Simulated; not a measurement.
# Charge state +1 of P_Ca in CaO (Fm-3m), part 2 of 2

Aim: the structure, spin and electronic states of P_Ca in CaO (Fm-3m) with charge +1. The model is a cell of 54 host atoms with 1 Ca taken out and 1 P put in.

Plane-wave PAW DFT, r2SCAN; relaxation and single points of a defect supercell at fixed charge in a uniform background.

So far: Set-up; Relaxation, r2SCAN.

## 2. Relaxation, r2SCAN (continued)

Level of this step: plane-wave PAW DFT, r2SCAN; relaxation of all atoms of a defect supercell at fixed charge in a uniform background; PAW set soft_1.

Step by step:

| step | energy less that of the first step (eV) | largest force component (eV/Å) |
| --- | --- | --- |
| 1 | 0.0000 | 1.4736 |
| 2 | -0.4597 | 0.9860 |
| 3 | -0.9931 | 0.3605 |
| 4 | -1.0752 | 0.4840 |
| 5 | -1.3798 | 1.1994 |
| 6 | -1.1272 | 7.9853 |
| 7 | -1.8626 | 1.0423 |
| 8 | -2.4197 | 0.9946 |
| 9 | -2.9905 | 0.6638 |
| 10 | -3.2162 | 0.1343 |
| 11 | -3.1881 | 0.3953 |
| 12 | -3.2179 | 0.0205 |
| 13 | -3.2181 | 0.0256 |
| 14 | -3.2183 | 0.0025 |

Relaxation steps 6, 11 were tried and not accepted.

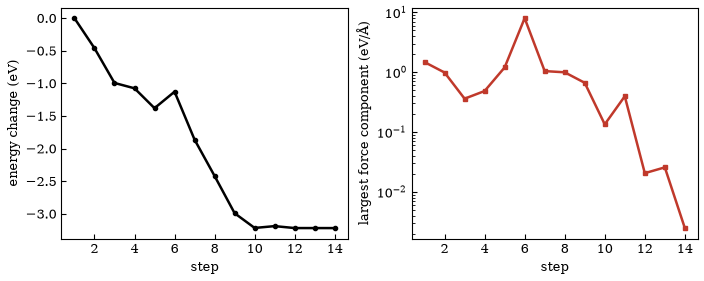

Energy and largest force along the relaxation.

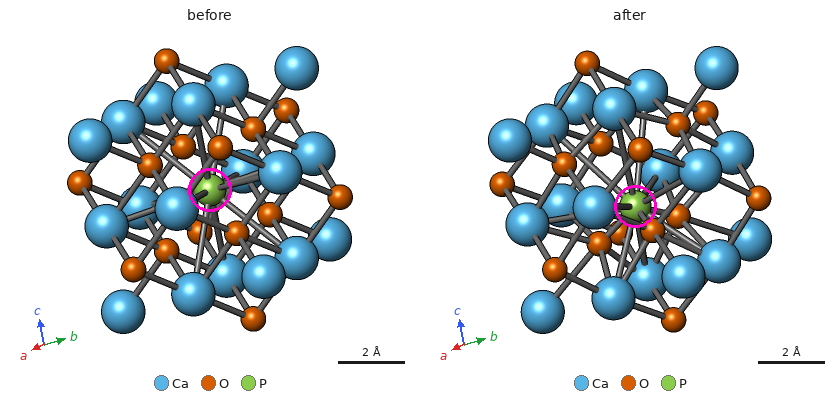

Before and after: the atoms that start within 5 Å of the centre. P51, which moves most, is ringed if it is among them.

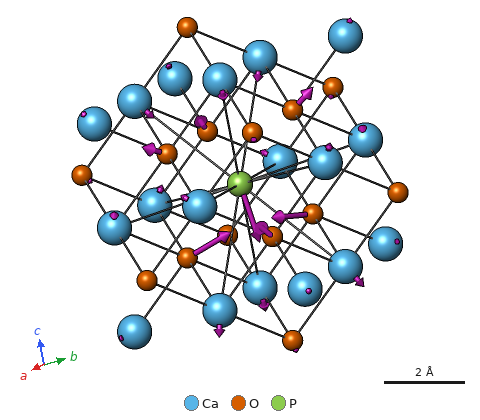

Displacements in the relaxation from the typed sites near the centre, exaggerated, the mean shift taken out; the longest in the cell stands for 0.52 Å.

The atoms that moved most (Å, from the sites as typed, ahead of the random displacement, the mean shift of all atoms taken out):

| atom | dx | dy | dz | length |
| --- | --- | --- | --- | --- |
| P51 | -0.297 | -0.297 | 0.300 | 0.516 |
| O44 | 0.430 | -0.125 | 0.129 | 0.466 |
| O32 | -0.125 | 0.430 | 0.129 | 0.466 |
| O50 | -0.129 | -0.129 | -0.426 | 0.464 |
| O34 | 0.241 | -0.019 | 0.016 | 0.242 |
| O46 | -0.019 | 0.241 | 0.016 | 0.242 |
| O28 | -0.016 | -0.016 | -0.239 | 0.240 |
| Ca49 | -0.096 | -0.096 | 0.022 | 0.138 |

The largest force component ends at 0.0025 eV/Å, within the tolerance of 0.02 eV/Å. The energy fell by 3.22 eV, counted from the randomly displaced start.

Neighbours of P51 at the end:

| atom | distance (Å) |
| --- | --- |
| O32 | 1.688 |
| O44 | 1.688 |
| O50 | 1.688 |
| O34 | 2.962 |
| O46 | 2.962 |
| O28 | 2.964 |
| Ca37 | 3.116 |
| Ca13 | 3.116 |
| Ca49 | 3.119 |

Among the atoms that came to bonding distance: O32–P51 1.69 Å (from 2.40); O44–P51 1.69 Å (from 2.40); O50–P51 1.69 Å (from 2.40).

## 3. Single point on the relaxed structure

Defect states can disperse in a cell of this size, so the energy is taken again at a 2×2×2 shifted mesh, on the relaxed structure. This run also reports how far each state near the gap is spread.

The sampling is now a 2×2×2 shifted mesh.

Contents of qp1.point/input.yaml:

```yaml
crystal:
  checkpoint: "../qp1.relax.run"
  host: checkpoint
total_charge: 1
basis:
  ecutwfc: 500
  xc_grid: 2
hamiltonian:
  xc: r2scan
  pseudopotentials: { kind: paw, paw: { folder: soft_1 } }
kpoints:
  mp_grid: { grid: [2, 2, 2], shift: [0.5, 0.5, 0.5] }
scf:
  occupations: { method: fermi_dirac, width: 0.01 }
  max_iter: 100
output:
  forces: true
  eigenvalues: true
  charged_corrections:
    epsilon: 3.85
    static_epsilon: 16.67
    defect_position: [0.666667, 0.666667, 0.333333]
  eigenstates: { localisation: true }
  populations: true
  band_densities: [{ bands: [v1, v1] }, { bands: [c1, c1] }]
  write_density: true
  write_potential: true
  volumetric_format: npy
checkpoint:
  read: "../qp1.relax.run"
  write: "../qp1.point.run"
  compress: false
  write_wavefunctions: false
  write_every: 100000
```

The run is started by

```
> dft run input.yaml --threads 4 --pin off --max-ram 15073MiB --backend cpu --events-out ev --progress --plain --runs-dir out
```

Numbers of over 12 decimals in the logs are rounded to 6 here.

The program printed:

```text
[...]
Warning: the atoms were moved onto the symmetric positions of the space group found under crystal.symmetry.tolerance 1.0e-5 (fractional; [...]
Warning: checkpoint.read: the run can stay near the saved state's solution: 46 site(s) moved relative to the saved geometry (max |Δs| = 6.871e-6 fractional); [...]
crystal.checkpoint: the structure is that of <dir>, a `relax` run, at its step 14: its result, under r2scan at a charge of 1 e; 54 atoms read, 0 with a starting moment; crystal.structure_sha256 for this input is
[...]
Crystal: 54 atoms, lattice volume = 744.345 Å³
Basis set: ecut = 500 eV, 18883 PW (Γ), exchange–correlation on 150×150×150 points (8 copies of the dense FFT grid, shifted against one another)
Bands: 267, of which v1, the nominal top of the filled ones, is band 213 counted from 1 (212 counted from 0)
Symmetry: 2 space group operations
[...]
k-points: 3 of 8 (time reversal used)
[...]
SCF iter   6: F=-63582.673817 eV  HF=-63582.673817 eV  |F-HF|=2.56e-8  |Δ(HF+E_count)|=   1.91e-7  Δρ=2.92e-6  dr2=4.85e-8  dr2_τ=5.46e-9  ethr=2.35e-11  ⟨swp⟩=22.7  Hψ=7919  notcnv=0
SCF 1 converged in 6 iterations: F = -63582.673817 eV  dr2 = 4.85e-8
[...]
SCF converged after 6 iterations
Free energy (F): -63582.673817 eV
[...]
Internal energy: -63582.673817 eV  (E = F + TS)
E sigma→0 (E₀):  -63582.673817 eV
Fermi energy:    10.291685 eV
[...]
--- Forces (eV/Å), atoms counted from 1 ---
  atom   1  Ca    -0.00757071    -0.00757071    -0.01483254
  atom   2  O     -0.00588135    -0.00588135     0.00019397
  [... 25 atoms left out ...]
  atom  28  O     -0.01692350    -0.01692350    -0.02396379
  [... 3 atoms left out ...]
  atom  32  O     -0.01996934    -0.04942160    -0.00985409
  [... 1 atom left out ...]
  atom  34  O      0.01663514     0.00184219     0.01585649
  atom  35  Ca    -0.00432973    -0.00131026     0.00474521
  [... 8 atoms left out ...]
  atom  44  O     -0.04942160    -0.01996934    -0.00985409
  [... 1 atom left out ...]
  atom  46  O      0.00184219     0.01663514     0.01585649
  atom  47  Ca    -0.00131026    -0.00432973     0.00474521
  [... 2 atoms left out ...]
  atom  50  O      0.01064831     0.01064831     0.04607757
  atom  51  P      0.03368065     0.03368065    -0.03027309
  [... 1 atom left out ...]
  atom  53  Ca     0.00671029     0.00671029     0.00041602
  [... 1 atom left out ...]
  max |Σ_I F_I| component: 1.85e-2 eV/Å
--- Charged-cell corrections in eV (Makov–Payne, q = +1.000 e, ε = 3.850 of the electrons, 16.670 with the ions) ---
[...]
E_corr1          = +0.595995  (monopole, q²α_M/2εL)
  F Makov-Payne    = n/a  (the rows are of the electrons' constant alone; dft place-levels tells what screens the charge)
[...]
--- Band table (eV) ---
[...]
[... further k-points left out ...]
--- Löwdin populations: 54 sites ---
  site symbol       q [e]
     0     Ca      8.3253
     1      O      7.3600
  [... 25 atoms left out ...]
    27      O      7.3522
  [... 3 atoms left out ...]
    31      O      7.0274
  [... 1 atom left out ...]
    33      O      7.3523
    34     Ca      8.3337
  [... 8 atoms left out ...]
    43      O      7.0274
  [... 1 atom left out ...]
    45      O      7.3523
    46     Ca      8.3337
  [... 2 atoms left out ...]
    49      O      7.0279
    50      P      3.8612
  [... 1 atom left out ...]
    52     Ca      8.3339
  [... 1 atom left out ...]
  spilling = 0.018146 (of n_electrons = 426.000000)
--- Band densities, each state counted as filled ---
  window                                       electrons  max residual (eV)  cut levels
  bands: [v1, v1]                               2.000000             1.1e-9           0
  bands: [c1, c1]                               2.000000             3.4e-4           0
```

Elapsed: 91 s, on 4 threads of Arm Neoverse V1, shared host; peak memory 3.7 GiB; 6 min of CPU time.

Under r2SCAN at a 2×2×2 shifted mesh the largest force component on this structure is 0.05 eV/Å.

States next to the filling edge at the first k-point, on the run's own zero (eigenstates.tsv). The participation number counts the atoms that a state is spread over, of 54; bands count from 0.

| spin | band | energy (eV) | occupation | participation | largest share on | share |
| --- | --- | --- | --- | --- | --- | --- |
| both | 207 | 7.083 | 2.00 | 18.9 | O30 | 0.10 |
| both | 208 | 7.147 | 2.00 | 12.7 | O34 | 0.17 |
| both | 209 | 7.168 | 2.00 | 12.8 | O28 | 0.22 |
| both | 210 | 7.284 | 2.00 | 16.9 | O28 | 0.17 |
| both | 211 | 7.307 | 2.00 | 13.0 | O34 | 0.17 |
| both | 212 | 8.642 | 2.00 | 5.6 | P51 | 0.36 |
| both | 213 | 12.110 | 0.00 | 43.3 | Ca1 | 0.04 |
| both | 214 | 12.133 | 0.00 | 43.3 | Ca1 | 0.04 |
| both | 215 | 12.150 | 0.00 | 43.6 | Ca25 | 0.03 |
| both | 216 | 12.510 | 0.00 | 38.0 | Ca1 | 0.05 |
| both | 217 | 12.567 | 0.00 | 37.9 | Ca7 | 0.07 |

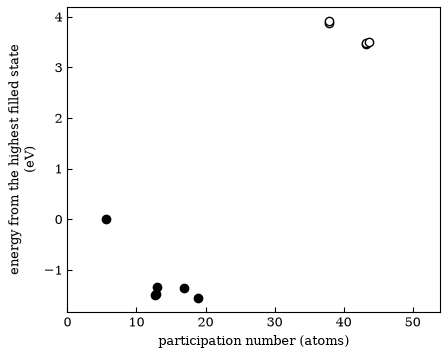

States next to the filling edge at the first k-point: energy against spread. Filled marks are occupied, open marks empty.

Under r2SCAN at the first k-point of a 2×2×2 shifted mesh, the highest filled state is spread over 6 of 54 atoms, and the lowest empty one, 3.47 eV above it, is spread over 43 of 54 atoms.

Löwdin populations of the atoms near the centre, and their excess over far atoms of the same element, which can also hold differences between inequivalent host sites (the log counts sites from 0):

| atom | distance from the centre (Å) | electrons | excess |
| --- | --- | --- | --- |
| P51 | 0.51 | 3.861 | - |
| O50 | 1.97 | 7.028 | -0.334 |
| O44 | 1.98 | 7.027 | -0.334 |
| O32 | 1.98 | 7.027 | -0.334 |
| O46 | 2.64 | 7.352 | -0.010 |
| O34 | 2.64 | 7.352 | -0.010 |
| O28 | 2.64 | 7.352 | -0.010 |
| Ca53 | 3.26 | 8.334 | 0.002 |

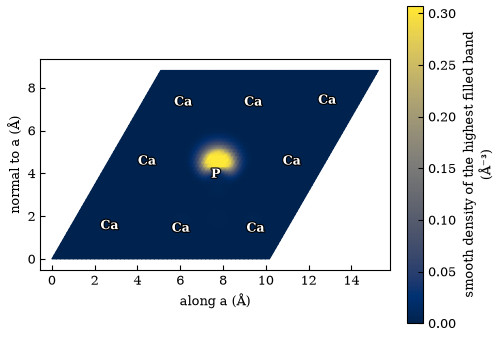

Smooth density of the highest filled band in the ac plane at fractional y = 0.667, through the centre, with atoms of Ca and P within 0.45 Å of it.

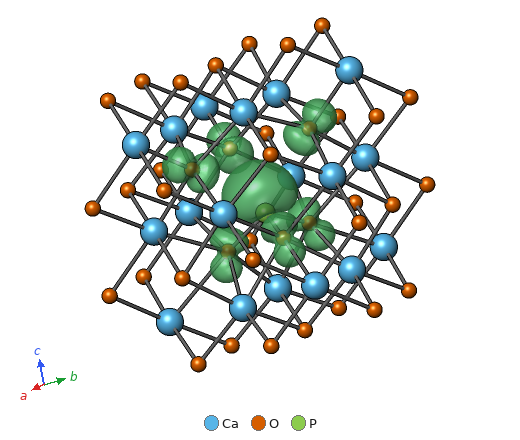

Surface of smooth density of the highest filled band = 0.033 Å⁻³, which holds about 70 % of the integral of its size. Atoms within 5.5 Å of the centre are drawn.

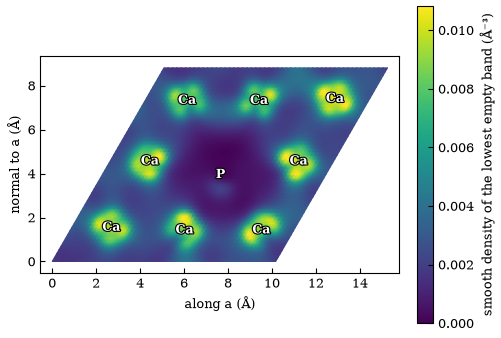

Smooth density of the lowest empty band in the ac plane at fractional y = 0.667, through the centre, with atoms of Ca and P within 0.45 Å of it.

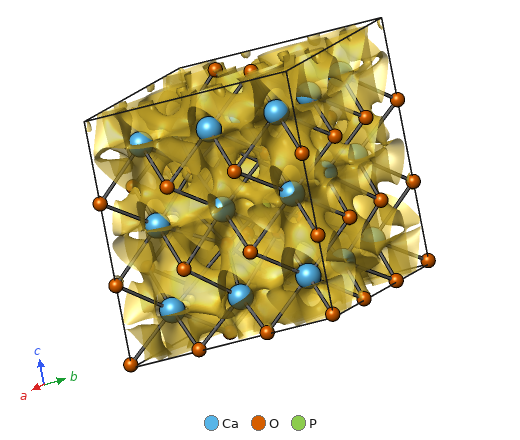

Surface of smooth density of the lowest empty band = 0.0026 Å⁻³, which holds about 70 % of the integral of its size. Bonds to atoms that aren't drawn are left out.

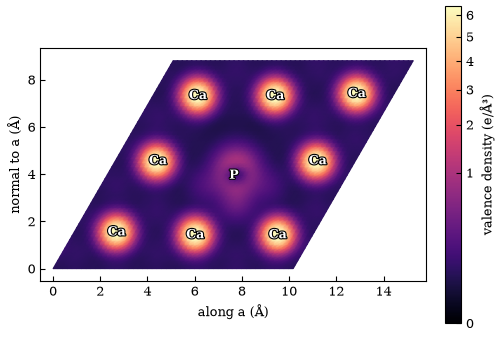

Valence density in the ac plane at fractional y = 0.667, through the centre, with atoms of Ca and P within 0.45 Å of it. It is the smooth field of the valence electrons, not physical close to the nuclei. The colour scale is stretched toward low values.

From the caveats of place-levels on the r2SCAN run of this state at a 2×2×2 shifted mesh, each cut to its opening words:

- charge +1: it parts from the run at its places by a charge that spreads by about 3.3 Å along one vector (1.4 Å or more is wide), by its potential at epsilon 3.85, taken [...]
- charge +1: its alignment with the host at atomic sites is doubtful: the cell is too small to show whether the defect's potential has decayed: take a larger one

## 4. Results

```yaml
charge: +1
total_moment: none, the run has no spin polarisation
energy_gained_in_the_first_finished_relaxation_of_this_state_as_set_up: 3.22 eV, from the randomly displaced start
largest_displacement_from_the_ideal_sites: 0.52 Å
neighbours_of_p51: O 1.69, O 1.69, O 1.69, O 2.96, O 2.96, O 2.96 Å
move_of_p51_off_its_site: 0.52 Å
highest_filled_state_at_the_first_k_point: spread over 6 of 54 atoms
lowest_empty_state_at_the_first_k_point: 3.47 eV above it, spread over 43 of 54 atoms
```

In words: At charge +1 the cell relaxes by 3.22 eV from its start (a figure that depends in part on that start) in its first finished relaxation; after the last one (r2SCAN) atoms stand up to 0.52 Å from the ideal sites; at the first k-point the highest filled state is spread over 6 of 54 atoms and the lowest empty one lies 3.47 eV above it. place-levels (r2SCAN) holds charge +1 at 0 μB, and puts (+2/+1) at 1.20 eV and (+1/0) at 3.77 eV (no change of the lowest state) above the valence top, with a gap of 4.20 eV. The energy fell by 3.218 eV from the randomly displaced start; against the sites as typed, P51 ends farthest off, by 0.52 Å, once the mean shift is taken out. Against a neutral run at the same places, place-levels reads the difference in charge as wide (3.26 Å where it is widest against the cell, wide from 1.44 Å); the carrier so read can be that of either run. What this leaves open: r2SCAN makes the gap too small and tends to spread out bound carriers.

[Logs are printed without paths, hosts, clocks, repeated set-up lines and the standing remarks that a program may print on its own settings, such as how far it seeks lower states.]

[Hosts, paths, dates, database ids (printed as entryN), source tags and the programs' standing remarks are cut or masked in the printed files.]

[A defect's name tells the site on which it was built; relaxed atoms can leave that site.]

[For some hosts the program warned that the k-mesh of the response run may be too coarse for force constants and the static dielectric constant; such warnings are not shown here.]
